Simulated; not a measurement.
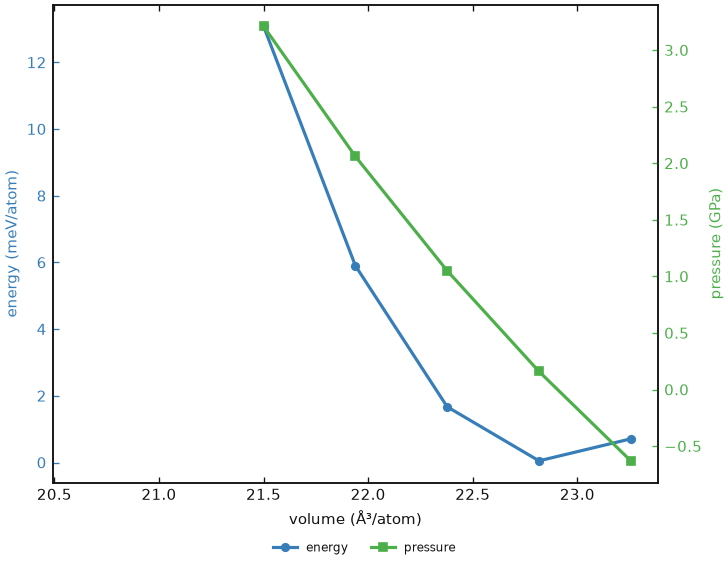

The plot gives the computed energy and pressure against volume for Cd, space group R-3m (No. 166).

The given structure:
```yaml
crystal:
  lattice:
    - [1.60803, 0.92840, 2.44929]
    - [-1.60803, 0.92840, 2.44929]
    - [0.00000, -1.85679, 2.44929]
  atoms:
    - { symbol: Cd, position: [0.00000, 0.00000, 0.00000] }
```

How it was computed, with an electronic-structure code: all-electron LAPW DFT, no spin polarisation; energies at scaled volumes of the given cell, shape and fractions fixed, counted from the fit's minimum, third-order Birch-Murnaghan fit. Level: PBE.

- k mesh: 10×10×10
- occupations: Fermi–Dirac
- smearing width: 0.05 eV
- potentials: all electron LAPW, scalar relativistic
- program settings: basis error eV/atom 0.0005

The points at volume 20.62 Å³/atom and 21.06 Å³/atom are left out of the plot. What values does the calculation give there?

| volume (Å³/atom) | energy (meV/atom) | pressure (GPa) |
| --- | --- | --- |
| 20.62 | 37.84 | 5.94 |
| 21.06 | 23.59 | 4.49 |

Caveats: shape and atomic fractions are frozen while scaling, which makes layered, chain and framework solids too stiff.

The PBE equation of state behind this took 63 s (wall time) on one thread of Arm Neoverse V1. The host was shared, and the program was a development build.
